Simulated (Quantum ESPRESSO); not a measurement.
# Neighbours in AlFe₃, shell by shell

AlFe₃ in the cubic space group Fm3̄m; a = 5.694 Å. The picture shows the structure after relaxing cell and atoms with PBE with D3(BJ) dispersion in Quantum ESPRESSO.

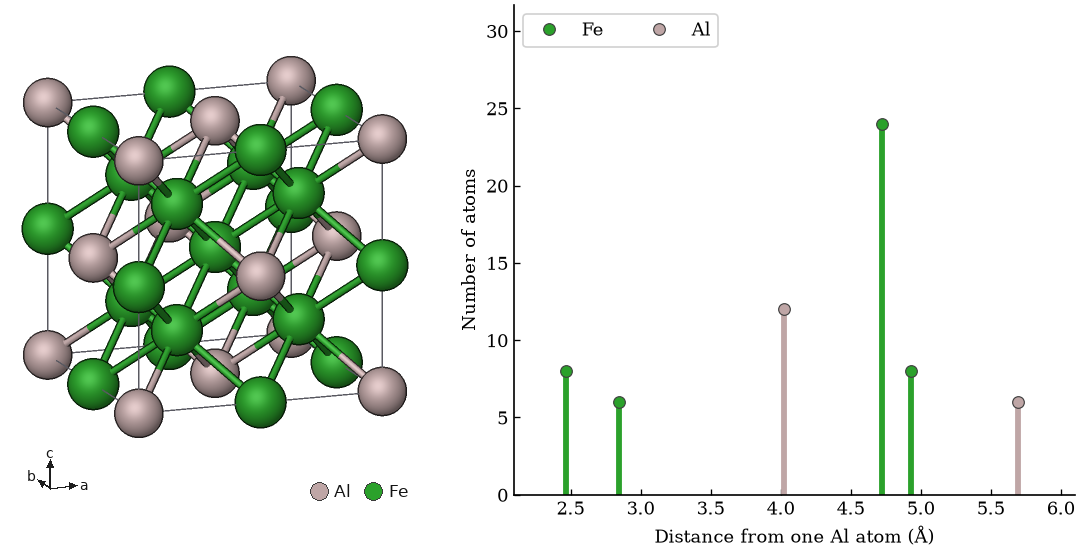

Counting outward from one Al, the atoms come in shells: 8 Fe at 2.47 Å, 6 Fe at 2.85 Å, 12 Al at 4.03 Å and 24 Fe at 4.72 Å. A pair distribution function has its peaks at these distances, each broadened by the atoms' motion. The nearest other Al atoms lie 4.03 Å away, 1.63 times as far as the first shell.

```
distance (Å)  element  atoms
       2.466       Fe      8
       2.847       Fe      6
       4.026       Al     12
       4.721       Fe     24
       4.931       Fe      8
       5.694       Al      6
```

The structure is taken as given: this run doesn't tell whether it is the form that the compound takes at room conditions.

Measured cost: 1.9 min on 4 MPI ranks of Intel Xeon Platinum 8559C (Emerald Rapids), shared host (Quantum ESPRESSO's pw.x, cell relaxation, PBE+D3(BJ), spin-polarised, AlFe3, 4 atoms, k-mesh 10×10×10, cutoff 612.3 eV).

[This study's Quantum ESPRESSO runs used version 7.5.]
